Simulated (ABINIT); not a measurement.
**Beyond one shot: Ca2Sn (Fm-3m)**

How far does self-consistency move the gap of Ca2Sn (Fm-3m)?

Main program and level: ABINIT 10.8.3; PBEsol and many-body steps on it, plane waves.

## Step 1: Set-up

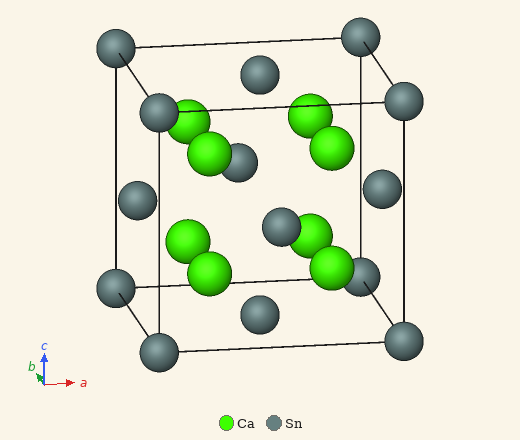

Start, viewed slightly off an axis; calcium green, tin teal. This picture shows the conventional cell, with its axes. Some periodic images of atoms are drawn too.

As a file:

```cif
data_structure
_symmetry_space_group_name_H-M 'P 1'
_symmetry_Int_Tables_number 1
_cell_length_a 5.3465
_cell_length_b 5.3465
_cell_length_c 5.3465
_cell_angle_alpha 60.000
_cell_angle_beta 60.000
_cell_angle_gamma 60.000
_cell_volume 108.07
loop_
_atom_site_label
_atom_site_type_symbol
_atom_site_fract_x
_atom_site_fract_y
_atom_site_fract_z
_atom_site_occupancy
Ca1 Ca 0.75000 0.75000 0.75000 1
Ca2 Ca 0.25000 0.25000 0.25000 1
Sn3 Sn 0.00000 0.00000 0.00000 1
```

The cell and positions are those that the Materials Project relaxed with its own functionals (PBE, PBE+U or r2SCAN), kept fixed.

## Step 2: Empty states on the mesh, 2×2×2 mesh, 67 bands

This step: ABINIT 10.8.3; DFT, PBEsol, plane waves, norm-conserving pseudopotentials.

The sums over transitions need many empty states on a uniform mesh; this step solves for them.

run.abi

```
acell 3*1.0 Angstrom
rprim 
  0.000000000000 3.780530860000 3.780530860000
  3.780530860000 0.000000000000 3.780530860000
  3.780530860000 3.780530860000 0.000000000000
ntypat 2
znucl 20 50
natom 3
typat 1 1 2
xred 
  0.750000000000 0.750000000000 0.750000000000
  0.250000000000 0.250000000000 0.250000000000
  0.000000000000 0.000000000000 0.000000000000
pp_dirpath "pseudos"
pseudos "Ca.upf, Sn.upf"
ecut 32
ngkpt 2 2 2
nshiftk 1
shiftk 0 0 0
kptopt 1
chksymbreak 0
iscf -2
irdden 1
istwfk *1
nband 67
nbdbuf 6
tolwfr 1e-09
nstep 60
prtvol 0
indata_prefix "in"
outdata_prefix "out"
tmpdata_prefix "tmp"
```

Run with:

```sh
$ OMP_NUM_THREADS=1 mpirun -n 4 abinit run.abi > log
```

Numbers of over 12 decimals in the logs are rounded to 6 here.

What it wrote:

```text
.Version 10.8.3 of ABINIT. v10.8.2 released Aug 2026.

 Symmetries : space group Fm -3 m (#225); Bravais cF (face-center cubic)
[... echo of the input left out ...]
== DATASET  1 ==================================================================
-   mpi_nproc: 4, omp_nthreads: 1 (-1 if OMP is not activated)
-    --> not optimal distribution: autoparal keyword recommended in input file <--

--- !DatasetInfo
iteration_state: {dtset: 1, }
dimensions: {natom: 3, nkpt: 3, mband: 67, nsppol: 1, nspinor: 1, nspden: 1, mpw: 6346, }
cutoff_energies: {ecut:  32.0, pawecutdg:  -1.0, }
[...]
0.81661    0.95148    0.95148    0.95148    0.96021    0.96021    0.96021    0.96763
   0.97077    0.97077    0.97077    0.98061    0.98061    0.98061    1.01650    1.02381
   1.02381    1.04307    1.09031
 prteigrs : prtvol=0 or 1, do not print more k-points.

== END DATASET(S) ==============================================================
================================================================================

 -outvars: echo values of variables after computation  --------
            nband          67
             nkpt           3
          spgroup         225
 [... the other variables as echoed above ...]

 Calculation completed.
```

Wall time 11 s (4 MPI ranks of Arm Neoverse V2, shared host); peak memory 0.33 GiB.

This step gave:

* gap: 0.6313 eV
* k of the valence top: 0.5, 0, 0
* k of the conduction bottom: 0.5, 0.5, 0
* least direct gap: 0.6953 eV
* k points computed: 3
* lowest point of the top converged band, above the valence top: 23.24 eV

On this mesh the gap is 0.631 eV.

The density comes from a self-consistent run that is not shown.

## Step 3: Screening, 2×2×2 mesh, 61 bands, screening to 87.1 eV

The RPA dielectric matrix is built and inverted for each q.

This step: RPA screening on PBEsol, plane waves, norm-conserving pseudopotentials.

Edit run.abi of step 2 so:

```diff
@@ -21,10 +21,11 @@
 chksymbreak 0
-iscf -2
-irdden 1
 istwfk *1
-nband 67
-nbdbuf 6
-tolwfr 1e-09
-nstep 60
-prtvol 0
+occopt 1
+irdwfk 1
+optdriver 3
+nband 61
+ecuteps 3.2
+inclvkb 2
+awtr 1
+symchi 1
 indata_prefix "in"
```

What it wrote:

```text
.Version 10.8.3 of ABINIT. v10.8.2 released Aug 2026.

 Symmetries : space group Fm -3 m (#225); Bravais cF (face-center cubic)
[... echo of the input left out ...]
== DATASET  1 ==================================================================
-   mpi_nproc: 4, omp_nthreads: 1 (-1 if OMP is not activated)

--- !DatasetInfo
iteration_state: {dtset: 1, }
dimensions: {natom: 3, nkpt: 3, mband: 61, nsppol: 1, nspinor: 1, nspden: 1, mpw: 6346, }
cutoff_energies: {ecut:  32.0, pawecutdg:  -1.0, }
electrons: {nelect:   3.40000000E+01, charge:   0.00000000E+00, occopt:   1.00000000E+00, tsmear:   1.00000000E-02, }

 SCREENING: Calculation of the susceptibility and dielectric matrices

 Based on a program developped by R.W. Godby, V. Olevano, G. Onida, and L. Reining.
 Incorporated in ABINIT by V. Olevano, G.-M. Rignanese, and M. Torrent.
.Using double precision arithmetic ; gwpc =  8

[... cell and pseudopotentials left out ...]
--------------------------------------------------------------------------------

 ==== K-mesh for the wavefunctions ====
 Number of points in the irreducible wedge :     3
[... list of points left out ...]
 Together with 48 symmetry operations and time-reversal symmetry
 yields     8 points in the full Brillouin Zone.

 ==== Q-mesh for the screening function ====
 Number of points in the irreducible wedge :     3
[... list of points left out ...]
 Together with 48 symmetry operations and time-reversal symmetry
 yields     8 points in the full Brillouin Zone.

 setmesh: FFT mesh size selected  =    36x   36x   36
          total number of points  =        46656

 vcoul_init : cutoff-mode = AUXILIARY_FUNCTION
 q-points for optical limit:   1
     1)      0.000010    0.000020    0.000030

- screening: taking advantage of time-reversal symmetry
- Maximum band index for partially occupied states nbvw = 17
- Remaining bands to be divided among processors   nbcw = 44
- Number of bands treated by each node ~11

 Number of electrons calculated from density =   34.0000; Expected =   34.0000
 average of density, n =  0.046622
 r_s =    1.7236
 omega_plasma =   20.8282 [eV]

 calculating chi0 at frequencies [eV] :
  1    0.000000E+00    0.000000E+00
  2    0.000000E+00    2.082824E+01

--------------------------------------------------------------------------------
  q-point number  1        q = ( 0.000000, 0.000000, 0.000000) [r.l.u.]
--------------------------------------------------------------------------------
[... chi0 elements left out ...]
 For q-point:  0.000010 0.000020 0.000030
  dielectric constant =  46.7184
  dielectric constant without local fields =  60.3785

  Average fulfillment of the sum rule on Im[epsilon] for q-point    1 :     43.71  [%]
[... wings left out ...]
  q-point number  2        q = ( 0.500000, 0.000000, 0.000000) [r.l.u.]
--------------------------------------------------------------------------------
[... chi0 elements left out ...]
  Average fulfillment of the sum rule on Im[epsilon] for q-point    2 :     50.73  [%]

 [... 1 further q-points ...]
```

It took 5.1 s on 4 MPI ranks; peak memory 0.62 GiB; 20 s of CPU time.

This step gave:

- ε∞ with local fields, on this mesh, along the program's q direction: 46.72
- the same without local fields: 60.38
- plasma frequency: 20.83 eV
- plane waves in the screening matrix: 181

Local fields lower ε∞ by 23 %. On a Γ-centred mesh this coarse the value itself is usually too large, while a short band sum pulls it down.

## Step 4: G0W0

The self-energy is evaluated for the states that the input lists, and the levels follow from it, in one-shot runs by the linearised quasiparticle equation.

This step: G0W0 on PBEsol, plane waves, norm-conserving pseudopotentials.

Edit run.abi of step 3 so:

```diff
@@ -24,8 +24,19 @@
 irdwfk 1
-optdriver 3
+optdriver 4
 nband 61
+gwcalctyp 0
+ecutsigx 32
+symsigma 1
+nkptgw 3
+kptgw 
+  0.5000000000 0.0000000000 0.0000000000
+  0.5000000000 0.5000000000 0.0000000000
+  0.0000000000 0.0000000000 0.0000000000
+bdgw 
+  16 19
+  16 19
+  15 20
 ecuteps 3.2
-inclvkb 2
-awtr 1
-symchi 1
+irdscr 1
+ppmodel 1
 indata_prefix "in"
```

What it wrote:

```text
.Version 10.8.3 of ABINIT. v10.8.2 released Aug 2026.

 Symmetries : space group Fm -3 m (#225); Bravais cF (face-center cubic)
[... echo of the input left out ...]
== DATASET  1 ==================================================================
-   mpi_nproc: 4, omp_nthreads: 1 (-1 if OMP is not activated)

--- !DatasetInfo
iteration_state: {dtset: 1, }
dimensions: {natom: 3, nkpt: 3, mband: 61, nsppol: 1, nspinor: 1, nspden: 1, mpw: 6346, }
cutoff_energies: {ecut:  32.0, pawecutdg:  -1.0, }
electrons: {nelect:   3.40000000E+01, charge:   0.00000000E+00, occopt:   1.00000000E+00, tsmear:   1.00000000E-02, }

 SIGMA: Calculation of the GW corrections

 Based on a program developped by R.W. Godby, V. Olevano, G. Onida, and L. Reining.
 Incorporated in ABINIT by V. Olevano, G.-M. Rignanese, and M. Torrent.
.Using double precision arithmetic ; gwpc =  8

[... cell and pseudopotentials left out ...]
--------------------------------------------------------------------------------

 ==== K-mesh for the wavefunctions ====
 Number of points in the irreducible wedge :     3
[... list of points left out ...]
 Together with 48 symmetry operations and time-reversal symmetry
 yields     8 points in the full Brillouin Zone.

 ==== Q-mesh for screening function ====
 Number of points in the irreducible wedge :     3
[... list of points left out ...]
 Together with 48 symmetry operations and time-reversal symmetry
 yields     8 points in the full Brillouin Zone.

 vcoul_init : cutoff-mode = AUXILIARY_FUNCTION
 q-points for optical limit:   1
     1)      0.000010    0.000020    0.000030
 setmesh: FFT mesh size selected  =    54x   54x   54
          total number of points  =       157464

 Number of electrons calculated from density =   34.0000; Expected =   34.0000
 average of density, n =  0.046622
 r_s =    1.7236
 omega_plasma =   20.8282 [eV]

 === KS Band Gaps ===
  >>>> For spin  1
   Minimum direct gap =   0.6951 [eV], located at k-point      :   0.5000  0.5000  0.0000
   Fundamental gap    =   0.6314 [eV], Top of valence bands at :   0.5000  0.0000  0.0000
                                       Bottom of conduction at :   0.5000  0.5000  0.0000
 SIGMA fundamental parameters:
 PLASMON POLE MODEL  1
 number of plane-waves for SigmaX                 6231
 number of plane-waves for SigmaC and W            181
 number of plane-waves for wavefunctions          6231
 number of bands                                    61
 number of independent spin polarizations            1
 number of spinorial components                      1
 number of k-points in IBZ                           3
 number of q-points in IBZ                           3
 number of symmetry operations                      48
 number of k-points in BZ                            8
 number of q-points in BZ                            8
 number of frequencies for dSigma/dE                 9
 frequency step for dSigma/dE [eV]                0.25
 number of omega for Sigma on real axis              0
 max omega for Sigma on real axis  [eV]           0.00
 zcut for avoiding poles [eV]                     0.10

 EPSILON^-1 parameters (SCR file):
 dimension of the eps^-1 matrix on file            181
 dimension of the eps^-1 matrix used               181
 number of plane-waves for wavefunctions          6231
 number of bands                                    61
 number of q-points in IBZ                           3
 number of frequencies                               2
 number of real frequencies                          1
 number of imag frequencies                          1

 matrix elements of self-energy operator (all in [eV])

 Perturbative Calculation

--- !SelfEnergy_ee
iteration_state: {dtset: 1, }
kpoint     : [   0.500,    0.000,    0.000, ]
spin       : 1
KS_gap     :    2.299
QP_gap     :    3.273
Delta_QP_KS:    0.974
data: !SigmaeeData |
     Band     E0 <VxcDFT>   SigX SigC(E0)      Z dSigC/dE  Sig(E)    E-E0       E
       16   3.441 -10.359 -11.638   1.416   0.778  -0.285 -10.253   0.107   3.548
       17   3.441 -10.359 -11.638   1.416   0.778  -0.285 -10.253   0.107   3.548
       18   5.741 -10.260  -4.940  -3.912   0.768  -0.303  -9.179   1.080   6.821
       19   5.741 -10.260  -4.940  -3.912   0.768  -0.303  -9.179   1.080   6.821

--- !SelfEnergy_ee
iteration_state: {dtset: 1, }
kpoint     : [   0.500,    0.500,    0.000, ]
spin       : 1
KS_gap     :    0.695
QP_gap     :    1.347
Delta_QP_KS:    0.651
data: !SigmaeeData |
     Band     E0 <VxcDFT>   SigX SigC(E0)      Z dSigC/dE  Sig(E)    E-E0       E
       16   3.378  -9.815 -11.513   1.554   0.776  -0.289  -9.927  -0.112   3.266
       17   3.378  -9.815 -11.513   1.554   0.776  -0.289  -9.927  -0.112   3.266
[...]
--- !SelfEnergy_ee
iteration_state: {dtset: 1, }
kpoint     : [   0.000,    0.000,    0.000, ]
spin       : 1
KS_gap     :    1.830
QP_gap     :    2.143
Delta_QP_KS:    0.313
data: !SigmaeeData |
     Band     E0 <VxcDFT>   SigX SigC(E0)      Z dSigC/dE  Sig(E)    E-E0       E
[...]
18   5.065  -8.503  -4.506  -3.356   0.785  -0.274  -8.000   0.504   5.569
       19   5.329 -11.390  -5.593  -3.989   0.758  -0.319 -10.019   1.371   6.700
       20   5.329 -11.390  -5.593  -3.989   0.758  -0.319 -10.019   1.371   6.700

 New Fermi energy :        1.499388E-01 Ha ,    4.080042E+00 eV

 === QP Band Gaps ===
  >>>> For spin  1
   Minimum direct gap =   1.3465 [eV], located at k-point      :   0.5000  0.5000  0.0000
   Fundamental gap    =   1.0643 [eV], Top of valence bands at :   0.5000  0.0000  0.0000
                                       Bottom of conduction at :   0.5000  0.5000  0.0000

== END DATASET(S) ==============================================================
================================================================================

 -outvars: echo values of variables after computation  --------
           etotal      0.0000000000E+00
            nband          61
             nkpt           3
          spgroup         225
 [... the other variables as echoed above ...]

 Calculation completed.
```

Elapsed: 4.5 s, on 4 MPI ranks; peak memory 0.81 GiB.

This step gave:

* G0W0 gap on the points computed: 1.064 eV
* starting gap on the mesh: 0.6313 eV
* k of the valence top: 0.5, 0, 0
* k of the conduction bottom: 0.5, 0.5, 0
* Z at the valence top: 0.778
* Z at the conduction bottom: 0.782
* least direct G0W0 gap on the computed points: 1.346 eV

The gap on the mesh goes from 0.63 eV to 1.06 eV, a correction of +0.43 eV.

## Step 5: Self-consistent COHSEX, cycle 1

This step: self-consistent COHSEX on PBEsol, plane waves, norm-conserving pseudopotentials.

Edit run.abi of step 4 so:

```diff
@@ -26,17 +26,16 @@
 nband 61
-gwcalctyp 0
+gwcalctyp 27
 ecutsigx 32
-symsigma 1
+symsigma 0
 nkptgw 3
 kptgw 
+  0.0000000000 0.0000000000 0.0000000000
   0.5000000000 0.0000000000 0.0000000000
   0.5000000000 0.5000000000 0.0000000000
-  0.0000000000 0.0000000000 0.0000000000
 bdgw 
-  16 19
-  16 19
-  15 20
+  14 26
+  14 26
+  14 26
 ecuteps 3.2
 irdscr 1
-ppmodel 1
 indata_prefix "in"
```

What it wrote:

```text
.Version 10.8.3 of ABINIT. v10.8.2 released Aug 2026.

 Symmetries : space group Fm -3 m (#225); Bravais cF (face-center cubic)
[... echo of the input left out ...]
== DATASET  1 ==================================================================
-   mpi_nproc: 4, omp_nthreads: 1 (-1 if OMP is not activated)

--- !DatasetInfo
iteration_state: {dtset: 1, }
dimensions: {natom: 3, nkpt: 3, mband: 61, nsppol: 1, nspinor: 1, nspden: 1, mpw: 6346, }
cutoff_energies: {ecut:  32.0, pawecutdg:  -1.0, }
electrons: {nelect:   3.40000000E+01, charge:   0.00000000E+00, occopt:   1.00000000E+00, tsmear:   1.00000000E-02, }

 SIGMA: Calculation of the GW corrections

 Based on a program developped by R.W. Godby, V. Olevano, G. Onida, and L. Reining.
 Incorporated in ABINIT by V. Olevano, G.-M. Rignanese, and M. Torrent.
.Using double precision arithmetic ; gwpc =  8

[... cell and pseudopotentials left out ...]
--------------------------------------------------------------------------------

 ==== K-mesh for the wavefunctions ====
 Number of points in the irreducible wedge :     3
[... list of points left out ...]
 Together with 48 symmetry operations and time-reversal symmetry
 yields     8 points in the full Brillouin Zone.

 ==== Q-mesh for screening function ====
 Number of points in the irreducible wedge :     3
[... list of points left out ...]
 Together with 48 symmetry operations and time-reversal symmetry
 yields     8 points in the full Brillouin Zone.

 vcoul_init : cutoff-mode = AUXILIARY_FUNCTION
 q-points for optical limit:   1
     1)      0.000010    0.000020    0.000030
 setmesh: FFT mesh size selected  =    54x   54x   54
          total number of points  =       157464

 Number of electrons calculated from density =   34.0000; Expected =   34.0000
[...]
--- !SelfEnergy_ee
iteration_state: {dtset: 1, }
kpoint     : [   0.500,    0.000,    0.000, ]
spin       : 1
KS_gap     :    2.299
QP_gap     :    3.642
Delta_QP_KS:    1.343
data: !SigmaeeData |
     Band     E_DFT   <VxcDFT>   E(N-1)  <Hhartree>   SigX  SigC[E(N-1)]    Z     dSigC/dE  Sig[E(N)]  DeltaE  E(N)_pert E(N)_diago
[...]
--- !SelfEnergy_ee
iteration_state: {dtset: 1, }
kpoint     : [   0.500,    0.500,    0.000, ]
spin       : 1
KS_gap     :    0.695
QP_gap     :    1.763
Delta_QP_KS:    1.068
data: !SigmaeeData |
     Band     E_DFT   <VxcDFT>   E(N-1)  <Hhartree>   SigX  SigC[E(N-1)]    Z     dSigC/dE  Sig[E(N)]  DeltaE  E(N)_pert E(N)_diago
[...]
25     8.295   -15.671     8.295    23.966    -7.884    -6.792     1.000     0.000   -14.676     0.995     9.290     9.290
       26     8.795   -15.675     8.795    24.470    -7.857    -6.800     1.000     0.000   -14.657     1.018     9.813     9.828

 New Fermi energy :        9.696713E-02 Ha ,    2.638610E+00 eV

 === QP Band Gaps ===
  >>>> For spin  1
   Minimum direct gap =   1.7687 [eV], located at k-point      :   0.5000  0.5000  0.0000
   Fundamental gap    =   1.5196 [eV], Top of valence bands at :   0.5000  0.0000  0.0000
                                       Bottom of conduction at :   0.5000  0.5000  0.0000

 writing QP data on file : out_QPS

 Convergence of QP corrections
 >>>>> For spin  1 <<<<<
.  kptgw no:  1; Maximum DeltaE = (   0.000   0.000) for band index:  1
.  kptgw no:  2; Maximum DeltaE = (  -2.130   0.000) for band index:  1
.  kptgw no:  3; Maximum DeltaE = (  -2.080   0.000) for band index:  1

== END DATASET(S) ==============================================================
================================================================================

 -outvars: echo values of variables after computation  --------
           etotal      0.0000000000E+00
            nband          61
             nkpt           3
          spgroup         225
 [... the other variables as echoed above ...]

 Calculation completed.
```

Run time: 7.4 s. Hardware: 4 MPI ranks; peak memory 1.2 GiB; 29 s of CPU time.

This step gave:

```yaml
quasiparticle_gap_on_the_points_computed: 1.519 eV
gap_of_the_density_functional_on_the_mesh: 0.6313 eV
k_of_the_valence_top: 0.5, 0, 0
k_of_the_conduction_bottom: 0.5, 0.5, 0
z_at_the_valence_top: 1
z_at_the_conduction_bottom: 1
least_direct_quasiparticle_gap_on_the_computed_points: 1.768 eV
```

Against G0W0 in ABINIT (2×2×2 mesh, 61 bands, screening to 87.1 eV, Godby-Needs plasmon pole), the gap moves by +0.455 eV.

(Continued in part 2 of 2.)

[Paths, hosts, dates, memory and timing lines, banners, echoed tables and standing remarks are left out of the program output.]

[Logs are printed without paths, hosts, clocks, repeated set-up lines and the standing remarks that a program may print on its own settings, such as how far it seeks lower states.]

[Runs of the session that timed out or met a known fault of the program may be left out.]

[Hosts, paths, dates, database ids (printed as entryN), source tags and the programs' standing remarks are cut or masked in the printed files.]

[G0W0 gaps are taken among the corrected bands and points alone; a level outside them can change the order at an edge.]

[Where the unnamed code stands beside ABINIT at settings called matched, ABINIT's density can come from a denser mesh and the files from another edition; pairs whose starting gaps differed by over 0.03 eV were left out, so agreement reads better than it is.]
